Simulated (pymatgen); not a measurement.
# Diffraction lines of Mn₂Co₃Ge

Mn₂Co₃Ge (space group P6₃/mmc, No. 194), with a = 4.797 Å and c = 7.613 Å (computed by DFT). What is shown is a simulation from the crystal structure: X-rays of 0.8266 Å, from 2° to 35°, kinematic theory, B factors of 0.8 to 0.9 Å². Lines under 0.5 % of the strongest are left out. Each line is drawn as a peak 0.13° wide.

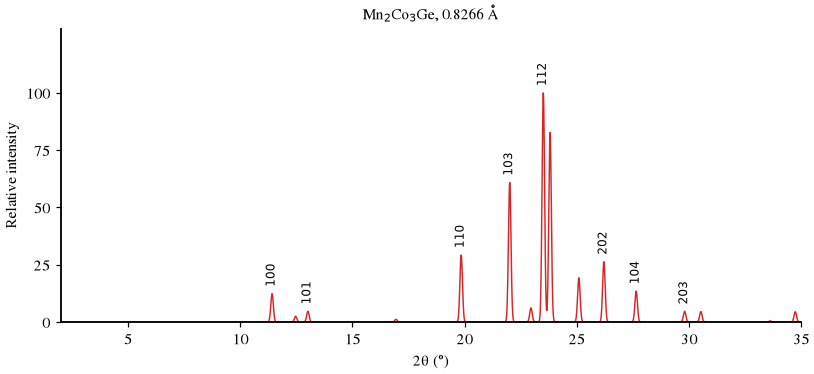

The highest line, (112), stands at 2θ = 23.50° (d = 2.029 Å). The next strongest, (201) at 23.80°, reaches 83 % of it. The first line, (100) at 11.42°, comes from the widest-spaced planes that reflect noticeably, 4.155 Å apart. (112) gathers 12 equivalent planes, which helps it to its height in a powder.

The nine strongest lines:

```
2θ (°)  d (Å)  hkl  planes  relative intensity
 11.42  4.155  100       6                  12
 19.84  2.399  110       6                  29
 22.00  2.166  103      12                  61
 22.95  2.077  200       6                   6
 23.50  2.029  112      12                 100
 23.80  2.004  201      12                  83
 25.09  1.903  004       2                  19
 26.20  1.823  202      12                  26
 27.64  1.730  104      12                  14
```

Cost of the run (pymatgen, X-ray powder pattern, Mn2Co3Ge): 1.2 s of wall time on 1 thread of Arm Neoverse V2, shared host.
